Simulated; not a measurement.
**AlH3 (R-3c): a band-gap study from r2SCAN to G0W0 at the band limit**

Aim: a best estimate of the quasiparticle gap of AlH3 (R-3c), with each correction and its cost laid out.

Calculated with an electronic-structure code; density functionals, hybrids, G0W0, plane waves, PAW.

**1. Set-up**

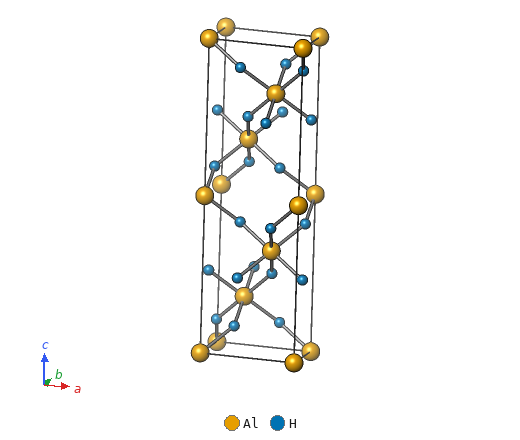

Start, viewed slightly off an axis; aluminium orange, hydrogen blue. This picture shows the conventional cell, with its axes. Bonds to atoms that aren't drawn are left out. Some periodic images of atoms are drawn too.

The cell and positions come from the Crystallography Open Database and are kept as given unless a step says otherwise. The default PAW set here is soft_2. Its files were made with PBE.

**2. r2SCAN bands**

The cheap functional maps the bands first; the places of the edges decide which points the dearer methods must see.

This step: DFT, r2SCAN, plane waves, PAW.

input.yaml

```yaml
crystal:
  lattice:
    - [2.22465, 1.2844022764, 3.9345666667]
    - [-2.22465, 1.2844022764, 3.9345666667]
    - [0.0, -2.5688045527, 3.9345666667]
  atoms:
    - { symbol: Al, position: [0.0, 0.0, 0.0] }
    - { symbol: Al, position: [0.5, 0.5, 0.5] }
    - { symbol: H, position: [0.878, 0.622, 0.25] }
    - { symbol: H, position: [0.25, 0.878, 0.622] }
    - { symbol: H, position: [0.622, 0.25, 0.878] }
    - { symbol: H, position: [0.122, 0.378, 0.75] }
    - { symbol: H, position: [0.75, 0.122, 0.378] }
    - { symbol: H, position: [0.378, 0.75, 0.122] }
kpoints:
  mp_grid: { grid: [6, 6, 6] }
  band_path:
    path:
      - [[0.0, 0.0, 0.0], [0.5, 0.5, 0.5], [0.76229103, 0.23770897, 0.5]]
      - [[0.5, -0.23770897, 0.23770897], [0.5, 0.0, 0.0], [0.0, 0.0, 0.0], [0.36885449, -0.36885449, 0.0]]
      - [[0.63114551, 0.0, 0.36885449], [0.5, 0.0, 0.5], [0.0, 0.0, 0.0]]
    npoints: 10
hamiltonian:
  xc: r2scan
scf:
  occupations: { method: fermi_dirac, width: 0.02 }
  n_extra_bands: 6
output:
  eigenvalues: true
  forces: true
  stress: true
  write_density: true
  write_potential: true
  elf: true
  volumetric_format: npy
```

Run with:

```console
dft run input.yaml --threads 3 --pin off --max-ram 64512MiB --backend cuda --events-out ev --progress --plain --runs-dir out --devices 1 --max-vram 24GiB  # rebuilt from the run's record
```

Numbers of over 12 decimals in the logs are rounded to 6 here.

Output:

```text
scf.n_extra_bands = 6 over 6 filled bands (N_el = 12.0): the run solves 12 bands
GPUs: using 1 of 1 available (devices: 1).
Engine: dft, x86_64-unknown-linux-gnu
Pseudopotentials: kind: paw
Pseudopotential: Al, paw, valence charge 3, recommended cutoff 500 eV (meta_gga), Al.paw
Pseudopotential: H, paw, valence charge 1, recommended cutoff 500 eV (meta_gga), H.paw
Functional definition: r2SCAN
  parameter k0 = 0.174
  parameter k1 = 0.065
  parameter a1 = 4.9479
  exchange = r2scan_x(k0 = k0, k1 = k1, a1 = a1)
  correlation = r2scan_c
device memory: the entry about to start is reckoned to put 1.2 GiB on a device that reports 64.2 GiB free (of which the cap on the GPU budget leaves the run 24.0 GiB)
GPU FFT provider: cuFFT
GPU libraries: cuBLAS 13.8.2, cuFFT 12.4.0, cuSOLVER 12.3.4
Crystal: 8 atoms, lattice volume = 67.454 Å³
Basis set: ecut = 500 eV, 1701 PW (Γ), exchange–correlation on 144×144×144 points (64 copies of the dense FFT grid, shifted against one another)
Bands: 12, of which v1, the nominal top of the filled ones, is band 6 counted from 1 (5 counted from 0)
Symmetry: 12 space group operations
Space group: R-3c (ITA 167), of the structure as read, at distance tolerance 4.1e-5 Å
k-points: 32 of 216
Non-local potential: Al, projectors of the file, l = 0: 2, l = 1: 2, l = 2: 1
Non-local potential: H, projectors of the file, l = 0: 2, l = 1: 1
PAW form: soft (Blöchl's): semilocal exchange-correlation on the pseudo side does not see the compensation charge
PAW frozen core: Al, regenerated for the run's functional (the file was generated under x = pbe(κ = 0.804, μ = 0.219515), c = pbe(β = 0.066725))
PAW one-centre angular grid: Al, 302 points (default); XC on 160 Gauss nodes
PAW one-centre angular grid: H, 302 points (default); XC on 160 Gauss nodes
Initial density: superposition of atomic densities (neutral atoms: chi_scale 0, normalization atom), corrected by the library's trained network
Initial wavefunctions: pseudopotential atomic-orbital guess
GPU buffer pool allocated for 46656 grid points (all kernels)
GPU transforms: local potential and band sums: pruned to the plane-wave sphere, on 36×36×36
Functional: x = r2scan, c = r2scan; τ floored in thin density (d = 2e-4 eV/Å³)
SCF iter   1: F=—  HF=-1177.012520 eV  |F-HF|=—  |Δ(HF+E_count)|=         —  Δρ=4.09e-3  dr2=1.14e-2  dr2_τ=3.12e-2  ethr=1.77e-3  ⟨swp⟩=6.8  Hψ=2866  notcnv=0
preconditioner: auto → none  [insulator: Δε(μ)=2.805 eV  Ē_g=11.010 eV  σ=0.020 eV  W_gap=1.00  n_scr=14 (ndim 8)  ℏωp=15.7 eV  f_vac=0.000  D(μ)=0.00/eV (n_scr^D=0)  ε∞_Penn≈3.0]
SCF iter   2: F=—  HF=-1177.042284 eV  |F-HF|=—  |Δ(HF+E_count)|=   2.98e-2  Δρ=3.34e-3  dr2=6.80e-3  dr2_τ=5.94e-5  ethr=9.51e-5  ⟨swp⟩=2.7  Hψ=1026  notcnv=0  defer=32
SCF iter   3: F=—  HF=-1177.041986 eV  |F-HF|=—  |Δ(HF+E_count)|=   2.98e-4  Δρ=2.03e-3  dr2=2.22e-3  dr2_τ=3.83e-5  ethr=5.67e-5  ⟨swp⟩=2.0  Hψ=705  notcnv=0  defer=32
SCF iter   4: F=—  HF=-1177.042503 eV  |F-HF|=—  |Δ(HF+E_count)|=   5.17e-4  Δρ=7.14e-4  dr2=2.64e-4  dr2_τ=3.99e-6  ethr=1.85e-5  ⟨swp⟩=3.0  Hψ=704  notcnv=0  defer=32
SCF iter   5: F=—  HF=-1177.042485 eV  |F-HF|=—  |Δ(HF+E_count)|=   1.73e-5  Δρ=5.35e-5  dr2=1.68e-6  dr2_τ=4.57e-8  ethr=2.20e-6  ⟨swp⟩=2.0  Hψ=544  notcnv=0  defer=32
SCF iter   6: F=—  HF=-1177.042497 eV  |F-HF|=—  |Δ(HF+E_count)|=   1.15e-5  Δρ=1.44e-5  dr2=1.01e-7  dr2_τ=1.57e-9  ethr=1.40e-8  ⟨swp⟩=2.6  Hψ=562  notcnv=0  defer=32
SCF iter   7: F=-1177.042497 eV  HF=-1177.042497 eV  |F-HF|=2.49e-10  |Δ(HF+E_count)|=   1.28e-7  Δρ=2.72e-6  dr2=3.60e-9  dr2_τ=8.00e-11  ethr=8.33e-10  ⟨swp⟩=12.0  Hψ=2619  notcnv=0
SCF 1 converged in 7 iterations: F = -1177.042497 eV  dr2 = 3.60e-9
[...]
device memory: the entry about to start is reckoned to put 1.9 GiB on a device that reports 64.0 GiB free (of which the cap on the GPU budget leaves the run 24.0 GiB)
NSCF: frozen V_eff on 73 k-points, pencils in batches of 32, up to order 56
SCF converged after 7 iterations
Free energy (F): -1177.042497 eV
Harris-Foulkes:  -1177.042497 eV  (|F-HF|=2.49e-10)
Internal energy: -1177.042497 eV  (E = F + TS)
E sigma→0 (E₀):  -1177.042497 eV
Fermi energy:    2.276427 eV
--- Per-component energies (eV) ---
  E_band       = -29.163216
  E_kinetic    = 134.890731
  E_local      = -95.186250  (includes V_loc(G=0)·N_el)
  E_nonlocal   = 27.117166
  E_hartree    = 24.985501
  E_xc         = -130.148045
  E_vxc        = -140.682254  (∫ρ·V_xc dr)
  E_paw        = -949.418836  (= ΣΔE_a)
  E_vpaw       = -11.058670  (= ΣTr[D̂ρ^β])
  E_aug_tail   = -0.002798  (compensation charges beyond the density's cutoff)
  E_vtau       = 5.788202  (kinetic-family band-sum trace: ∫τ·v_τ [+ j·A + Jᵃ·Aᵃ] dr)
  E_ewald      = -189.159750
  E_core_change = -0.120216  (= ΣΔE_core)
  E_smearing   = -0.000000  (= −TS)
  E_closure    = -0.000000  (closes the sum)
  Σ components = -1177.042497   (vs F -1177.042497, Δ=0.00e0)
--- Forces (eV/Å), atoms counted from 1 ---
  atom   1  Al    -0.00000000     0.00000000     0.00000000
  atom   2  Al    -0.00000000     0.00000000     0.00000000
  atom   3  H     -0.03351195     0.00000000     0.00000000
  atom   4  H      0.01675598    -0.02902220     0.00000000
  atom   5  H      0.01675598     0.02902220    -0.00000000
  atom   6  H      0.03351195     0.00000000    -0.00000000
  atom   7  H     -0.01675598     0.02902220    -0.00000000
  atom   8  H     -0.01675598    -0.02902220     0.00000000
  max |Σ_I F_I| component: 1.39e-17 eV/Å
--- Stress (GPa, compression-positive) ---
       -0.948261       0.000000      -0.000000
        0.000000      -0.948261       0.000000
        0.000000       0.000000      -0.904504
  P = ⅓ Tr σ = -0.9337 GPa (-9.337 kbar)
--- Band table (eV; the first three rows and the last of 32) ---
  k-point 0: bands = [... 2 lower, -1.0294, -1.0294, 0.6783, 0.6783, 3.7252, 7.3563, 7.4029, 7.4029, ... 2 higher]
  k-point 1: bands = [... 2 lower, -1.4911, -1.0799, 0.3479, 0.4992, 4.3290, 6.9753, 7.2025, 7.7272, ... 2 higher]
  k-point 2: bands = [... 2 lower, -1.2522, -1.0938, -0.2879, -0.0292, 5.0045, 6.0607, 7.8545, 8.3670, ... 2 higher]
  k-point 31: bands = [... 2 lower, -0.4932, -0.4932, -0.4932, -0.4932, 6.3368, 6.3368, 9.8991, 9.8991, ... 2 higher]
```

It took 8.7 s on 1 × NVIDIA H100 80GB HBM3 (shared by 3 runs) with 3 threads of AMD EPYC 7R13 (Zen 3), shared host; peak memory 1 GiB; 8.8 s of CPU time.

The column dr2 measures how far the density is from self-consistency, as an energy; F and HF (Harris–Foulkes) agree once it is small.

Numbers from this step:

```
pressure             : -0.9337 GPa
filled bands         : 6
gap                  : 2.944 eV
valence top at       : k = (0.566, 0.000, 0.434)
conduction bottom at : Γ
least direct gap     : 3.047 eV
```

The gap is indirect, with the least direct gap 0.10 eV higher.

The electronic bands at the labelled points (eV, zero at the top of the highest nominally filled band; v1 is the highest filled band, c1 the lowest empty one):

```
     point     v4     v3     v2     v1    c1    c2    c3    c4
         Γ  -1.81  -1.81  -0.10  -0.10  2.94  6.58  6.62  6.62
         T  -1.27  -1.27  -1.27  -1.27  5.56  5.56  9.12  9.12
        H2  -3.98  -3.98  -0.70  -0.70  6.58  6.58  9.11  9.11
jump to H0  -3.98  -3.98  -0.70  -0.70  6.58  6.58  9.11  9.11
         L  -1.74  -1.74  -1.37  -1.37  4.62  4.62  8.32  8.32
         Γ  -1.81  -1.81  -0.10  -0.10  2.94  6.58  6.62  6.62
        S0  -4.21  -2.81  -2.07  -0.14  6.83  7.08  7.38  9.43
jump to S2  -4.21  -2.81  -2.07  -0.14  6.83  7.08  7.38  9.43
         F  -3.61  -3.20  -3.09  -0.03  6.13  8.13  8.55  8.65
         Γ  -1.81  -1.81  -0.10  -0.10  2.94  6.58  6.62  6.62
```

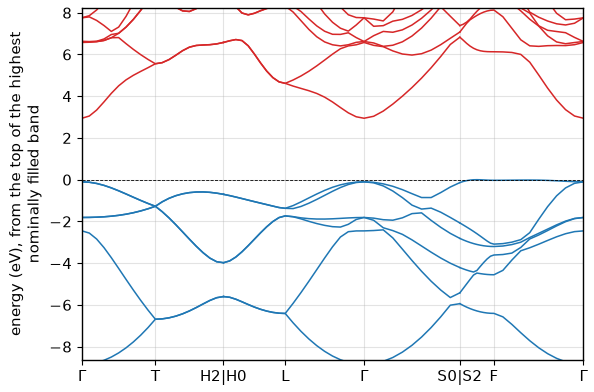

Electronic bands along the path; lines of filled and empty bands in two colours.

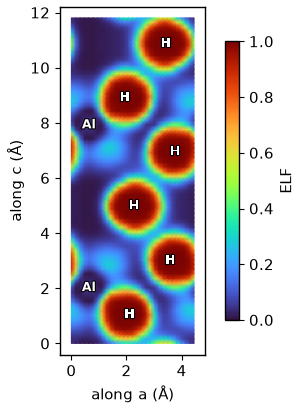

ELF in the ac plane of the conventional cell at fractional y = 0.000, with atoms of Al and H within 0.2 Å of it. It is the smooth field of the valence electrons, not physical close to the nuclei. The map starts off the cell's origin, so that atoms lie inside it.

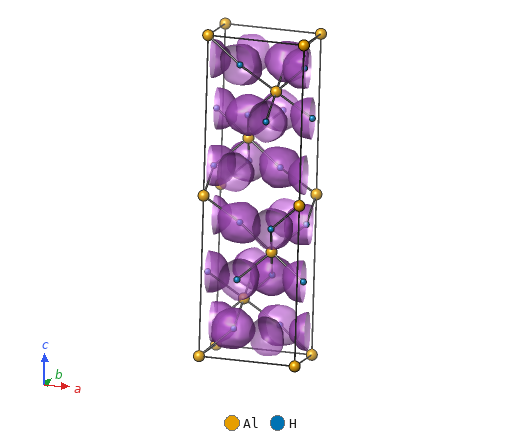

Surface of ELF = 0.85. Bonds to atoms that aren't drawn are left out.

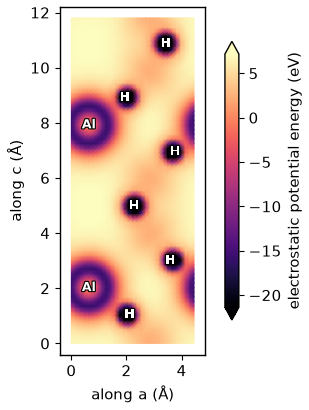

Electrostatic potential energy in the ac plane of the conventional cell at fractional y = 0.000, with atoms of Al and H within 0.2 Å of it. With pseudopotentials it is smooth inside the atoms' cores, unlike the true potential. The map starts off the cell's origin, so that atoms lie inside it.

**3. LDA**

A second semilocal functional shows how much of the gap hangs on that choice alone.

This step: DFT, LDA, plane waves, PAW.

input.yaml

```yaml
crystal:
  lattice:
    - [2.22465, 1.2844022764, 3.9345666667]
    - [-2.22465, 1.2844022764, 3.9345666667]
    - [0.0, -2.5688045527, 3.9345666667]
  atoms:
    - { symbol: Al, position: [0.0, 0.0, 0.0] }
    - { symbol: Al, position: [0.5, 0.5, 0.5] }
    - { symbol: H, position: [0.878, 0.622, 0.25] }
    - { symbol: H, position: [0.25, 0.878, 0.622] }
    - { symbol: H, position: [0.622, 0.25, 0.878] }
    - { symbol: H, position: [0.122, 0.378, 0.75] }
    - { symbol: H, position: [0.75, 0.122, 0.378] }
    - { symbol: H, position: [0.378, 0.75, 0.122] }
kpoints:
  mp_grid: { grid: [6, 6, 6] }
  band_path:
    path:
      - [0.0, 0.0, 0.0]
      - [0.5, 0.5, 0.5]
      - [0.76229103, 0.23770897, 0.5]
      - [0.5, -0.23770897, 0.23770897]
      - [0.5, 0.0, 0.0]
      - [0.36885449, -0.36885449, 0.0]
      - [0.63114551, 0.0, 0.36885449]
      - [0.5, 0.0, 0.5]
      - [0.565572755, 0.0, 0.434427245]
    npoints: 1
hamiltonian:
  xc: lda
scf:
  occupations: { method: fixed }
  n_extra_bands: 6
output:
  eigenvalues: true
  forces: true
  stress: true
```

Output:

```text
[...]
GPUs: using 1 of 1 available (devices: 1).
[...]
GPU FFT provider: cuFFT
GPU libraries: cuBLAS 13.8.2, cuFFT 12.4.0, cuSOLVER 12.3.4
Crystal: 8 atoms, lattice volume = 67.454 Å³
Basis set: ecut = 420 eV, 1309 PW (Γ)
Bands: 12, of which v1, the nominal top of the filled ones, is band 6 counted from 1 (5 counted from 0)
Symmetry: 12 space group operations
[...]
k-point 0: bands = [... 2 lower, -0.7451, -0.7451, 0.9853, 0.9853, 2.9992, 6.6505, 6.7336, 6.7336, ... 2 higher]
  k-point 1: bands = [... 2 lower, -1.2257, -0.8033, 0.6287, 0.7942, 3.6509, 6.2914, 6.5358, 7.0339, ... 2 higher]
  k-point 2: bands = [... 2 lower, -0.9979, -0.8282, -0.0343, 0.2296, 4.3261, 5.3757, 7.1826, 7.7119, ... 2 higher]
  k-point 31: bands = [... 2 lower, -0.2342, -0.2342, -0.2342, -0.2342, 5.5889, 5.5889, 9.2020, 9.2020, ... 2 higher]
[key lines of the parts left out:]
SCF converged after 6 iterations
Free energy (F): -1119.634854 eV
Fermi energy:    1.037565 eV
P = ⅓ Tr σ = -1.3469 GPa (-13.469 kbar)
```

Run time: 5 s. Hardware: 1 × NVIDIA H100 80GB HBM3 (shared by 3 runs) with 3 threads; peak memory 0.87 GiB; 4.8 s of CPU time.

Numbers from this step:

- pressure: -1.347 GPa
- gap: 1.954 eV
- valence top at: k = (0.566, 0.000, 0.434)
- conduction bottom at: Γ
- least direct gap: 2.014 eV

The gap stands −0.99 eV against r2SCAN.

**4. HSE06**

HSE06 mixes in a quarter of exact exchange at short range. Exchange couples all pairs of k points, which makes a full band path dear, so levels are read on the mesh and at chosen points.

This step: DFT, HSE06, plane waves, PAW.

Changes to input.yaml since step 3:

```diff
@@ -15,3 +15,3 @@
 kpoints:
-  mp_grid: { grid: [6, 6, 6] }
+  mp_grid: { grid: [4, 4, 4] }
   band_path:
@@ -29,3 +29,3 @@
 hamiltonian:
-  xc: lda
+  xc: hse06
 scf:
@@ -35,3 +35 @@
   eigenvalues: true
-  forces: true
-  stress: true
```

Output:

```text
[...]
GPUs: using 1 of 1 available (devices: 1).
[...]
davidson cushion auto → on  (no smearing: the cushion is to keep the highest requested band from converging to the state above it; pin scf.eigensolver.cushion to override)
[...]
GPU FFT provider: cuFFT
GPU libraries: cuBLAS 13.8.2, cuFFT 12.4.0, cuSOLVER 12.3.4
Crystal: 8 atoms, lattice volume = 67.454 Å³
Basis set: ecut = 420 eV, 1309 PW (Γ)
[...]
Fermi energy:    0.346309 eV
[...]
--- Band table (eV; the first three rows and the last of 13) ---
  k-point 0: bands = [... 2 lower, -1.5946, -1.5946, 0.2535, 0.2535, 3.7600, 7.4787, 7.5859, 7.5859, ... 2 higher]
  k-point 1: bands = [... 2 lower, -2.0024, -1.6749, -0.4469, -0.1915, 4.8199, 6.6520, 7.5296, 8.0555, ... 2 higher]
  k-point 2: bands = [... 2 lower, -1.5137, -1.5137, -1.1173, -1.1173, 5.5023, 5.5023, 9.2978, 9.2978, ... 2 higher]
  k-point 12: bands = [... 2 lower, -1.0129, -1.0129, -1.0129, -1.0129, 6.4549, 6.4549, 10.0926, 10.0926, ... 2 higher]
[key lines of the parts left out:]
Free energy (F): -1171.401717 eV
```

It took 11 s on 1 × NVIDIA H100 80GB HBM3 (shared by 3 runs) with 3 threads; peak memory 1.1 GiB; 15 s of CPU time.

Numbers from this step:

```yaml
gap: 3.391 eV
valence_top_at: k = (0.566, 0.000, 0.434)
conduction_bottom_at: Γ
least_direct_gap: 3.506 eV
```

The gap stands +0.45 eV against r2SCAN.

**5. PBE0**

PBE0 keeps its quarter of exact exchange at all distances, which suits crystals with ε∞ near 4 best.

This step: DFT, PBE0, plane waves, PAW.

Changes to input.yaml since step 4:

```diff
@@ -29,3 +29,3 @@
 hamiltonian:
-  xc: hse06
+  xc: pbe0
 scf:
```

Output:

```text
[...]
GPUs: using 1 of 1 available (devices: 1).
[...]
GPU FFT provider: cuFFT
GPU libraries: cuBLAS 13.8.2, cuFFT 12.4.0, cuSOLVER 12.3.4
Crystal: 8 atoms, lattice volume = 67.454 Å³
Basis set: ecut = 420 eV, 1309 PW (Γ)
Bands: 12, of which v1, the nominal top of the filled ones, is band 6 counted from 1 (5 counted from 0)
Symmetry: 12 space group operations
[...]
k-points: 13 of 64
[...]
Fermi energy:    -0.036245 eV
[...]
--- Band table (eV; the first three rows and the last of 13) ---
  k-point 0: bands = [... 2 lower, -1.9854, -1.9854, -0.1261, -0.1261, 4.1080, 7.8322, 7.9504, 7.9504, ... 2 higher]
  k-point 1: bands = [... 2 lower, -2.3987, -2.0690, -0.8357, -0.5767, 5.1742, 7.0052, 7.8858, 8.4178, ... 2 higher]
  k-point 2: bands = [... 2 lower, -1.9094, -1.9094, -1.5155, -1.5155, 5.8506, 5.8506, 9.6674, 9.6674, ... 2 higher]
  k-point 12: bands = [... 2 lower, -1.4078, -1.4078, -1.4078, -1.4078, 6.8056, 6.8056, 10.4701, 10.4701, ... 2 higher]
[key lines of the parts left out:]
Free energy (F): -1171.776181 eV
```

Run time: 11 s. Hardware: 1 × NVIDIA H100 80GB HBM3 (shared by 3 runs) with 3 threads; peak memory 1.1 GiB; 18 s of CPU time.

Numbers from this step:

```yaml
gap: 4.122 eV
valence_top_at: k = (0.566, 0.000, 0.434)
conduction_bottom_at: Γ
least_direct_gap: 4.234 eV
```

The gap stands +1.18 eV against r2SCAN.

(Continued in part 2 of 3.)

[Paths, hosts, dates, memory and timing lines, banners, echoed tables and standing remarks are left out of the program output.]

[Logs are printed without paths, hosts, clocks, repeated set-up lines and the standing remarks that a program may print on its own settings, such as how far it seeks lower states.]

[Runs of the session that timed out or met a known fault of the program may be left out.]

[Cells called generated may have been cut or substituted from an entry of the Crystallography Open Database or the Materials Project.]

[Hosts, paths, dates, database ids (printed as entryN), source tags and the programs' standing remarks are cut or masked in the printed files.]
